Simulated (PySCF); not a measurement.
# CO2 (SMILES O=C=O) at RPA@PBE/STO-6G

What is the vertical ionisation energy of CO2 at RPA@PBE/STO-6G? Input form: a Python script.

The results are computed with PySCF 2.14.0.

## 1. Starting point

CO2: 3 atoms, total charge 0, spin state singlet. As SMILES, `O=C=O`. Geometry: relaxed at GFN2-xTB.

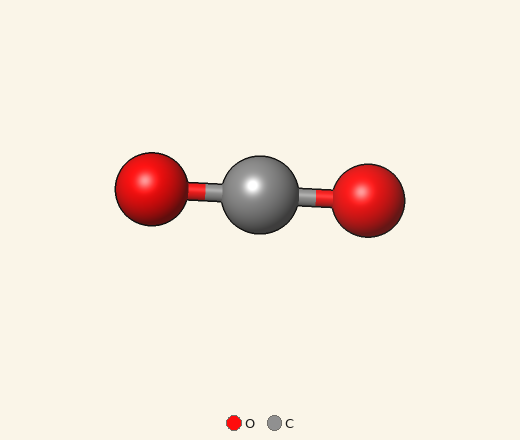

Viewed from a chosen angle; oxygen red, carbon grey.

## 2. The energy at RPA@PBE/STO-6G

The input, input.xyz:

```xyz
3

O      0.367370    -1.079490     0.087210
C      0.000170     0.000090     0.000100
O     -0.367540     1.079400    -0.087300
```

The input, calc.py:

```python
# O=C=O
from pyscf import gto, dft
from pyscf.gw.rpa import RPA

mol = gto.M(
    atom='input.xyz',
    verbose=4,
    charge=0,
    basis='sto-6g',
    spin=0,
    max_memory=1860,
)

myscf = dft.RKS(mol)
myscf.xc = 'pbe'
myscf.grids.level = 5
myscf.conv_tol = 1e-10
myscf.kernel()
if not myscf.converged:
    myscf = myscf.newton().run(myscf.mo_coeff, myscf.mo_occ)

rpa = RPA(myscf, frozen=3)
rpa.kernel()
e_exx = myscf.to_hf().energy_tot(myscf.make_rdm1())
etot = e_exx + rpa.e_corr
print('Final energy', etot)
```

Run with:

```
OMP_NUM_THREADS=1 python calc.py
```

Output:

```text
PySCF version 2.14.0

[INPUT] num. atoms = 3
[INPUT] num. electrons = 22
[INPUT] charge = 0
[INPUT] spin (= nelec alpha-beta = 2S) = 0
[INPUT] symmetry False subgroup None
[INPUT] Mole.unit = angstrom
[INPUT] Symbol           X                Y                Z      unit          X                Y                Z       unit  Magmom
[INPUT]  1 O      0.367370000000  -1.079490000000   0.087210000000 AA    0.694228686381  -2.039940454207   0.164803015323 Bohr   0.0
[INPUT]  2 C      0.000170000000   0.000090000000   0.000100000000 AA    0.000321253441   0.000170075351   0.000188972612 Bohr   0.0
[INPUT]  3 O     -0.367540000000   1.079400000000  -0.087300000000 AA   -0.694549939823   2.039770378856  -0.164973090675 Bohr   0.0

nuclear repulsion = 59.2289582621296
number of shells = 9
number of NR pGTOs = 90
number of NR cGTOs = 15
basis = sto-6g
ecp = {}

******** <class 'pyscf.dft.rks.RKS'> ********
method = RKS
initial guess = minao
damping factor = 0
level_shift factor = 0
DIIS = <class 'pyscf.scf.diis.CDIIS'>
diis_start_cycle = 1
diis_space = 8
diis_damp = 0
SCF conv_tol = 1e-10
SCF conv_tol_grad = None
SCF max_cycles = 50
direct_scf = True
direct_scf_tol = 1e-13
XC library pyscf.dft.libxc version 7.0.0
    S. Lehtola, C. Steigemann, M. J.T. Oliveira, and M. A.L. Marques.,  SoftwareX 7, 1–5 (2018)
XC functionals = pbe
    J. P. Perdew, K. Burke, and M. Ernzerhof.,  Phys. Rev. Lett. 77, 3865 (1996)
    J. P. Perdew, K. Burke, and M. Ernzerhof.,  Phys. Rev. Lett. 78, 1396 (1997)
    J. P. Perdew, K. Burke, and M. Ernzerhof.,  Phys. Rev. Lett. 77, 3865 (1996)
    J. P. Perdew, K. Burke, and M. Ernzerhof.,  Phys. Rev. Lett. 78, 1396 (1997)
radial grids:
    Treutler-Ahlrichs [JCP 102, 346 (1995); DOI:10.1063/1.469408] (M4) radial grids

becke partition: Becke, JCP 88, 2547 (1988); DOI:10.1063/1.454033
pruning grids: <function nwchem_prune>
grids dens level: 5
symmetrized grids: False
atomic radii adjust function: <function treutler_atomic_radii_adjust>
small_rho_cutoff = 0
Set gradient conv threshold to 1e-05
Initial guess from minao.
tot grids = 128936
init E= -188.368023686239
  HOMO = -0.336494801566519  LUMO = 0.0615164143666717  gap/eV = 10.83044
cycle= 1 E= -187.387109953704  delta_E= 0.981  |g|= 0.834  |ddm|= 2.89
  HOMO = -0.106313745172329  LUMO = 0.112442772207995  gap/eV = 5.95267
cycle= 2 E= -187.047099296577  delta_E= 0.34  |g|= 1.35  |ddm|= 2.54
  HOMO = -0.203865036306119  LUMO = 0.111215334502609  gap/eV = 8.57377
cycle= 3 E= -187.588503066019  delta_E= -0.541  |g|= 0.025  |ddm|= 1.68
  HOMO = -0.207626416415248  LUMO = 0.104044381741774  gap/eV = 8.48099
cycle= 4 E= -187.588675621418  delta_E= -0.000173  |g|= 0.00429  |ddm|= 0.0292
  HOMO = -0.20762501691917  LUMO = 0.104087324665549  gap/eV = 8.48212
cycle= 5 E= -187.58867199075  delta_E= 3.63e-06  |g|= 0.00568  |ddm|= 0.00982
  HOMO = -0.207618000964634  LUMO = 0.104144032559891  gap/eV = 8.48348
cycle= 6 E= -187.588680425215  delta_E= -8.43e-06  |g|= 1.3e-05  |ddm|= 0.00564
  HOMO = -0.207614614024933  LUMO = 0.104146332791075  gap/eV = 8.48345
cycle= 7 E= -187.588680425268  delta_E= -5.33e-11  |g|= 6.71e-07  |ddm|= 2.99e-05
  HOMO = -0.207614458978838  LUMO = 0.104146366479225  gap/eV = 8.48344
Extra cycle  E= -187.588680425268  delta_E= 1.14e-13  |g|= 1.24e-06  |ddm|= 2.18e-06
converged SCF energy = -187.588680425268
ETB for O: l = 0, exps = 0.491761212 * 2^n , n = 0..12
ETB for O: l = 1, exps = 0.491761212 * 2^n , n = 0..10
ETB for O: l = 2, exps = 0.491761212 * 2^n , n = 0..7
ETB for C: l = 0, exps = 0.28737311 * 2^n , n = 0..12
ETB for C: l = 1, exps = 0.28737311 * 2^n , n = 0..10
ETB for C: l = 2, exps = 0.28737311 * 2^n , n = 0..7

WARN: Even tempered Gaussians are generated as DF auxbasis for  O C

******** <class 'pyscf.gw.rpa.RPA'> ********
method = RPA
nocc = 8  nmo = 12
frozen orbitals = 3
mem_avail = 1666.37  mem_blk = 0.00  auxlen = 258

******** <class 'pyscf.df.df.DF'> ********
auxbasis = auxmol.basis = {'O': [[0, [np.float64(2014.253924352), 1]], [0, [np.float64(1007.126962176), 1]], [0, [np.float64(503.563481088), 1]], [0, [np.float64(251.781740544), 1]], [0, [np.float64(125.890870272), 1]], [0, [np.float64(62.945435136), 1]], [0, [np.float64(31.472717568), 1]], [0, [np.float64(15.736358784), 1]], [0, [np.float64(7.868179392), 1]], [0, [np.float64(3.934089696), 1]], [0, [np.float64(1.967044848), 1]], [0, [np.float64(0.983522424), 1]], [0, [np.float64(0.491761212), 1]], [1, [np.float64(503.563481088), 1]], [1, [np.float64(251.781740544), 1]], [1, [np.float64(125.890870272), 1]], [1, [np.float64(62.945435136), 1]], [1, [np.float64(31.472717568), 1]], [1, [np.float64(15.736358784), 1]], [1, [np.float64(7.868179392), 1]], [1, [np.float64(3.934089696), 1]], [1, [np.float64(1.967044848), 1]], [1, [np.float64(0.983522424), 1]], [1, [np.float64(0.491761212), 1]], [2, [np.float64(62.945435136), 1]], [2, [np.float64(31.472717568), 1]], [2, [np.float64(15.736358784), 1]], [2, [np.float64(7.868179392), 1]], [2, [np.float64(3.934089696), 1]], [2, [np.float64(1.967044848), 1]], [2, [np.float64(0.983522424), 1]], [2, [np.float64(0.491761212), 1]]], 'C': [[0, [np.float64(1177.08025856), 1]], [0, [np.float64(588.54012928), 1]], [0, [np.float64(294.27006464), 1]], [0, [np.float64(147.13503232), 1]], [0, [np.float64(73.56751616), 1]], [0, [np.float64(36.78375808), 1]], [0, [np.float64(18.39187904), 1]], [0, [np.float64(9.19593952), 1]], [0, [np.float64(4.59796976), 1]], [0, [np.float64(2.29898488), 1]], [0, [np.float64(1.14949244), 1]], [0, [np.float64(0.57474622), 1]], [0, [np.float64(0.28737311), 1]], [1, [np.float64(294.27006464), 1]], [1, [np.float64(147.13503232), 1]], [1, [np.float64(73.56751616), 1]], [1, [np.float64(36.78375808), 1]], [1, [np.float64(18.39187904), 1]], [1, [np.float64(9.19593952), 1]], [1, [np.float64(4.59796976), 1]], [1, [np.float64(2.29898488), 1]], [1, [np.float64(1.14949244), 1]], [1, [np.float64(0.57474622), 1]], [1, [np.float64(0.28737311), 1]], [2, [np.float64(36.78375808), 1]], [2, [np.float64(18.39187904), 1]], [2, [np.float64(9.19593952), 1]], [2, [np.float64(4.59796976), 1]], [2, [np.float64(2.29898488), 1]], [2, [np.float64(1.14949244), 1]], [2, [np.float64(0.57474622), 1]], [2, [np.float64(0.28737311), 1]]]}
Lowest orbital energy difference:  3.1176e-01
E(RPA) = -187.121787244276  E_corr = -0.301021309472011  E_hf = -186.820765934804
Final energy -187.12510651253695
```

Wall time 1.8 s (1 thread of Arm Neoverse V2, shared host); peak memory 0.18 GiB.

## 3. The doublet cation at the same level

The input, geometry.xyz:

```xyz
3

O      0.367370    -1.079490     0.087210
C      0.000170     0.000090     0.000100
O     -0.367540     1.079400    -0.087300
```

The input, calc.py:

```python
from pyscf import gto, dft
from pyscf.gw.urpa import URPA

mol = gto.M(
    atom='geometry.xyz',
    spin=1,
    charge=1,
    basis='sto-6g',
    max_memory=1860,
    verbose=3,
)

calc0 = dft.UKS(mol, xc='pbe')
calc0.conv_tol = 1e-10
calc0.grids.level = 5
calc0.kernel()
if not calc0.converged:
    calc0 = calc0.newton().run(calc0.mo_coeff, calc0.mo_occ)

rpa = URPA(calc0, frozen=3)
rpa.kernel()
e_exx = calc0.to_hf().energy_tot(calc0.make_rdm1())
e_tot = e_exx + rpa.e_corr
print(f'total energy: {e_tot:.8f} hartree')
```

Run with:

```
OMP_NUM_THREADS=1 python calc.py
```

Output:

```text
converged SCF energy = -187.156838760783  <S^2> = 0.76085692  2S+1 = 2.0108276

WARN: Even tempered Gaussians are generated as DF auxbasis for  O C

E(URPA) = -186.754845055118  E_corr = -0.306608908593921  E_hf = -186.448236146524
total energy: -186.75745798 hartree
```

Wall time 2.8 s (1 thread of Arm Neoverse V2, shared host); peak memory 0.18 GiB.

## 4. Summary of results

Level: RPA@PBE/STO-6G, 3 core orbitals frozen.

| quantity | value |
| --- | --- |
| singlet CO2: total energy | -187.12511 Eh |
| singlet CO2: dipole moment (PBE Kohn–Sham density) | 0.00 D |
| singlet CO2: HOMO energy (PBE Kohn–Sham orbitals) | -5.65 eV |
| singlet CO2: LUMO energy (PBE Kohn–Sham orbitals) | 2.83 eV |
| singlet CO2: HOMO–LUMO gap (PBE Kohn–Sham orbitals) | 8.48 eV |
| singlet CO2: RPA correlation energy (valence) | -301.0 mEh |
| doublet cation: total energy | -186.75746 Eh |
| doublet cation: HOMO energy (PBE Kohn–Sham orbitals) (highest over α and β) | -18.07 eV |
| doublet cation: LUMO energy (PBE Kohn–Sham orbitals) (lowest over α and β) | -17.73 eV |
| doublet cation: RPA correlation energy (valence) | -306.6 mEh |
| doublet cation: ⟨S²⟩ | 0.761 |
| vertical ionisation energy (to the doublet cation) | 10.004 eV |

In words: The vertical ionisation energy comes to 10.00 eV (231 kcal/mol). Mulliken charges (singlet CO2) of the mean-field density run from -0.16 on O1 to +0.33 on C2; they depend strongly on the basis.
